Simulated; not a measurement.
# Single-point calculation, with input and output: TlPd3

System: TlPd3 (4 atoms in the cell).
Method: DFT LDA, scalar-relativistic, plane waves, PAW; levels and slopes on a dense k mesh at the converged density, no spin polarisation.

The structure derives from an entry of the Crystallography Open Database. Figures and captions count atoms from 1; the log counts them from 0 in places.

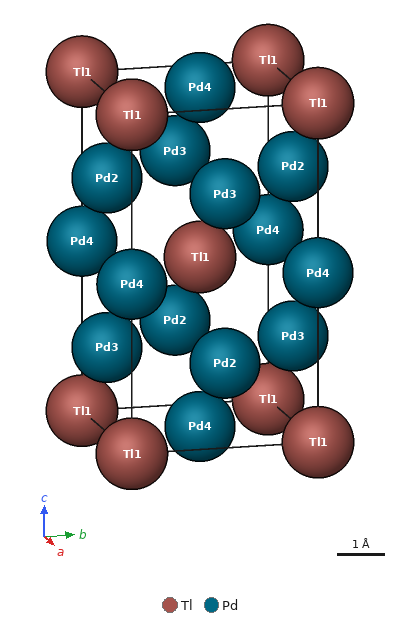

Fig. 1: The structure (spheres-only view of the cell 2 times as large as that of the calculation, set on its symmetry axes, seen slightly off an axis; atoms are numbered from 1 in the order of the input).

## The input
```yaml
crystal:
  lattice:
    - [-2.073, 2.073, 3.7485]
    - [2.073, -2.073, 3.7485]
    - [2.073, 2.073, -3.7485]
  atoms:
    - { symbol: Tl, position: [0.0, 0.0, 0.0] }
    - { symbol: Pd, position: [0.75, 0.25, 0.5] }
    - { symbol: Pd, position: [0.25, 0.75, 0.5] }
    - { symbol: Pd, position: [0.5, 0.5, 0.0] }
basis:
  ecutwfc: 420
kpoints:
  mp_grid: { grid: [14, 14, 14] }
hamiltonian:
  xc: lda
scf:
  occupations: { method: gaussian, width: 0.05 }
output:
  forces: true
  eigenvalues: true
  eigenstates:
    nscf_kmesh: { grid: [24, 24, 24] }
    top_band: c6
    de_dk: true
    localisation: true
  stress: true
checkpoint:
  write: ck
  compress: false
  write_wavefunctions: false
  write_every: 100000
```

Command:
```bash
dft run input.yaml --threads 1 --pin off --max-ram 3072MiB --backend cpu --events-out ev --progress --plain --runs-dir out
```

## The program's output
```
Engine: dft, aarch64-unknown-linux-gnu
Pseudopotentials: kind: paw
Pseudopotential: Tl, paw, valence charge 13, recommended cutoff 420 eV (normal), Tl.paw
Pseudopotential: Pd, paw, valence charge 18, recommended cutoff 420 eV (normal), Pd.paw
Functional definition: SPW92
  exchange = slater_x
  correlation = pw_c
Crystal: 4 atoms, lattice volume = 64.434 Å³
Basis set: ecut = 420 eV, 1241 PW (Γ)
Bands: 41, of which v1, the nominal top of the filled ones, is band 34 counted from 1 (33 counted from 0)
Symmetry: 16 space group operations
Space group: I4/mmm (ITA 139), of the structure as read, at distance tolerance 4.0e-5 Å
k-points: 244 of 2744
Non-local potential: Tl, projectors of the file, l = 0: 2, l = 1: 2, l = 2: 2, l = 3: 1
Non-local potential: Pd, projectors of the file, l = 0: 2, l = 1: 2, l = 2: 2, l = 3: 1
PAW form: soft (Blöchl's): semilocal exchange-correlation on the pseudo side does not see the compensation charge
PAW frozen core: Tl, regenerated for the run's functional, and the local potential with it (the file was generated under x = pbe(κ = 0.804, μ = 0.2195149727645171), c = pbe(β = 0.06672455060314922))
PAW frozen core: Pd, regenerated for the run's functional, and the local potential with it (the file was generated under x = pbe(κ = 0.804, μ = 0.2195149727645171), c = pbe(β = 0.06672455060314922))
PAW one-centre angular grid: Tl, 590 points (default); XC on 64 Gauss nodes
PAW one-centre angular grid: Pd, 590 points (default); XC on 64 Gauss nodes
Initial density: superposition of atomic densities (neutral atoms: chi_scale 0, normalization atom), corrected by the library's trained network
Initial wavefunctions: pseudopotential atomic-orbital guess
Functional: x = slater, c = lda
SCF iter   1: F=—  HF=-31681.298365 eV  |F-HF|=—  |Δ(HF+E_count)|=         —  Δρ=1.42e-2  dr2=1.23e-1  ethr=1.77e-3  ⟨swp⟩=6.0  Hψ=38527  notcnv=0  defer=6
preconditioner: auto → Kerker (q_TF=auto, 2.746 Å⁻¹)  [metal: Δε(μ)=0.024 eV  Ē_g=10.852 eV  σ=0.050 eV  W_gap=0.26  n_scr=22 (ndim 8)  ℏωp=30.3 eV  f_vac=0.000  D(μ)=1.66/eV (n_scr^D=14)]
SCF iter   2: F=—  HF=-31681.274045 eV  |F-HF|=—  |Δ(HF+E_count)|=   2.43e-2  Δρ=5.89e-3  dr2=2.12e-2  ethr=1.83e-4  ⟨swp⟩=2.1  Hψ=13465  notcnv=0  defer=534
SCF iter   3: F=—  HF=-31681.268473 eV  |F-HF|=—  |Δ(HF+E_count)|=   5.57e-3  Δρ=9.96e-4  dr2=6.86e-4  ethr=3.16e-5  ⟨swp⟩=2.1  Hψ=12488  notcnv=0  defer=534
SCF iter   4: F=—  HF=-31681.268274 eV  |F-HF|=—  |Δ(HF+E_count)|=   1.99e-4  Δρ=2.02e-4  dr2=4.02e-5  ethr=1.02e-6  ⟨swp⟩=2.3  Hψ=12866  notcnv=0  defer=534
SCF iter   5: F=—  HF=-31681.268263 eV  |F-HF|=—  |Δ(HF+E_count)|=   1.16e-5  Δρ=4.53e-5  dr2=2.59e-6  ethr=6.00e-8  ⟨swp⟩=2.2  Hψ=12888  notcnv=0  defer=534
SCF iter   6: F=—  HF=-31681.268262 eV  |F-HF|=—  |Δ(HF+E_count)|=   4.66e-7  Δρ=1.33e-5  dr2=1.01e-7  ethr=3.87e-9  ⟨swp⟩=2.0  Hψ=13707  notcnv=0  defer=534
SCF iter   7: F=—  HF=-31681.268262 eV  |F-HF|=—  |Δ(HF+E_count)|=   2.44e-8  Δρ=3.61e-6  dr2=8.08e-9  ethr=1.51e-10  ⟨swp⟩=2.1  Hψ=13842  notcnv=0  defer=534
SCF iter   8: F=—  HF=-31681.268262 eV  |F-HF|=—  |Δ(HF+E_count)|=   1.34e-9  Δρ=1.28e-6  dr2=1.14e-9  ethr=1.21e-11  ⟨swp⟩=2.0  Hψ=15439  notcnv=0  defer=534
SCF iter   9: F=—  HF=-31681.268262 eV  |F-HF|=—  |Δ(HF+E_count)|=  2.22e-10  Δρ=3.11e-7  dr2=9.63e-11  ethr=1.70e-12  ⟨swp⟩=2.3  Hψ=14369  notcnv=0  defer=534
SCF iter  10: F=-31681.268262 eV  HF=-31681.268262 eV  |F-HF|=7.28e-12  |Δ(HF+E_count)|=  3.27e-11  Δρ=7.44e-8  dr2=6.10e-12  ethr=1.00e-12  ⟨swp⟩=9.2  Hψ=47422  notcnv=0
SCF 1 converged in 10 iterations: F = -31681.268262 eV  dr2 = 6.10e-12
  greatest PAW one-centre occupation: 0.998 electrons in one spin orbital (limit 2), on the Pd atom at site 3 (counted from 0), in its partial waves of l = 0
```

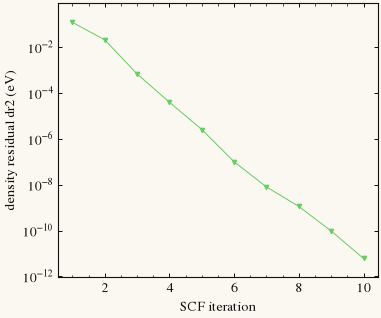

Fig. 2: Convergence of the self-consistent field: density residual dr2 against the SCF iteration. The residual falls at every step.

```
NSCF: frozen V_eff on 1063 k-points
SCF converged after 10 iterations
Free energy (F): -31681.268262 eV
Harris-Foulkes:  -31681.268262 eV  (|F-HF|=7.28e-12)
Internal energy: -31681.266041 eV  (E = F + TS)
E sigma→0 (E₀):  -31681.267152 eV
Entropy (-TS):   -0.002221 eV (-0.555 meV/atom)
Fermi energy:    18.166191 eV
--- Per-component energies (eV) ---
  E_band       = -382.380697
  E_kinetic    = 1883.844713
  E_local      = -6332.814162  (includes V_loc(G=0)·N_el)
  E_nonlocal   = 992.620296
  E_hartree    = 2566.632145
  E_xc         = -731.527637
  E_vxc        = -777.006519  (∫ρ·V_xc dr)
  E_paw        = -20744.169703  (= ΣΔE_a)
  E_vpaw       = -1282.289980  (= ΣTr[D̂ρ^β])
  E_aug_tail   = 0.000627  (compensation charges beyond the density's cutoff)
  E_ewald      = -9317.752961
  E_core_change = 1.900640  (= ΣΔE_core)
  E_smearing   = -0.002221  (= −TS)
  E_closure    = 0.000000  (closes the sum)
  Σ components = -31681.268262   (vs F -31681.268262, Δ=0.00e0)
--- Forces (eV/Å), atoms counted from 1 ---
  atom   1  Tl    -0.00000000     0.00000000    -0.00000000
  atom   2  Pd     0.00000000    -0.00000000     0.00000000
  atom   3  Pd     0.00000000    -0.00000000     0.00000000
  atom   4  Pd    -0.00000000     0.00000000     0.00000000
  max |Σ_I F_I| component: 1.21e-17 eV/Å
--- Stress (GPa, compression-positive) ---
       -5.201281       0.000000       0.000000
        0.000000      -5.201281       0.000000
        0.000000      -0.000000      -4.899758
  P = ⅓ Tr σ = -5.1008 GPa (-51.008 kbar)
--- Band table (eV; the first three rows and the last of 244) ---
  k-point 0: bands = ["-65.6651", "-65.6473", "-65.4504", "-31.5423", "-31.4987", "-31.4987", "-31.4936", "-31.4197", "-31.4197", "-31.2660", "-31.2660", "-31.1794", "6.8076", "6.8351", "6.8527", "6.8555", "6.8555", "8.6298", "13.8689", "14.0353", "14.3018", "14.3139", "14.3139", "15.1208", "15.1208", "15.4834", "16.7294", "16.7697", "17.1466", "17.2904", "17.3990", "17.3990", "17.8782", "20.6564", "21.6503", "23.9561", "23.9561", "25.2817", "25.2817", "26.0322", "26.6191"]
  k-point 1: bands = ["-65.6646", "-65.6477", "-65.4505", "-31.5414", "-31.4995", "-31.4970", "-31.4932", "-31.4235", "-31.4174", "-31.2679", "-31.2650", "-31.1794", "6.8191", "6.8455", "6.8498", "6.8577", "6.8605", "8.7256", "13.9289", "14.0316", "14.1089", "14.3690", "14.4571", "15.1018", "15.1254", "15.4815", "16.7120", "16.7659", "17.1335", "17.1502", "17.2129", "17.2951", "17.8433", "21.0327", "21.3818", "23.4586", "24.5117", "24.5594", "24.6228", "26.9916", "27.0308"]
  k-point 2: bands = ["-65.6633", "-65.6487", "-65.4508", "-31.5394", "-31.5057", "-31.5016", "-31.4778", "-31.4349", "-31.4117", "-31.2727", "-31.2622", "-31.1796", "6.8333", "6.8508", "6.8602", "6.8632", "6.8889", "9.0060", "13.6839", "14.0993", "14.1930", "14.5297", "14.6072", "15.0411", "15.1505", "15.4851", "16.6205", "16.6255", "16.7656", "17.0067", "17.0448", "17.0930", "17.7753", "20.9934", "21.9174", "22.4452", "23.2929", "24.0232", "25.5513", "26.1034", "27.7719"]
  k-point 243: bands = ["-65.6628", "-65.6474", "-65.4526", "-31.5255", "-31.5255", "-31.5152", "-31.4880", "-31.3968", "-31.3968", "-31.2616", "-31.2616", "-31.2141", "6.6812", "6.8057", "6.8057", "6.8323", "6.9086", "10.2217", "12.7805", "14.1108", "14.4208", "14.4208", "14.4359", "14.5187", "16.1032", "16.1032", "16.3445", "16.3520", "17.0499", "17.1675", "17.6754", "17.8724", "17.8821", "17.8821", "18.8089", "18.8089", "23.5575", "25.6906", "28.7803", "29.2042", "29.2042"]
--- Fermi surface from the table of eigenstates, both spin states counted (twice the sheets' area in a run without spin) ---
  How far the three rows differ hints at the mesh's error and does not bound it.
  reading                E - E_F (eV)   area (Å⁻²)  resistivity times mean free path along x, y, z (Ω·m²), under one mean free path over the surface
  by tetrahedra                0.0025       26.412  1.3026e-15  1.3026e-15  9.4659e-16
  by the states' slopes       -0.0090       26.237  1.3045e-15  1.3045e-15  9.6012e-16
  on every second point        0.0227       25.823  1.3612e-15  1.3612e-15  9.3918e-16
```

## Summary

```tsv
quantity	value
outcome	converged
space group (tolerance 0.01 Å)	I4/mmm (139)
electrons treated	67
free energy	−31681.2683 eV
Fermi energy	18.166 eV
pressure	−5.10 GPa
largest force (length of the vector)	under 0.001 eV/Å
hardware	1 thread of Arm Neoverse V2, 24 GiB of memory available, shared host
wall time	2.6 min
peak memory	1.3 GiB
```

## Notes

Spin–orbit coupling is left out, which matters for Tl. The cell is under a tension of 5.1 GPa at this level, so it is not at its equilibrium volume.
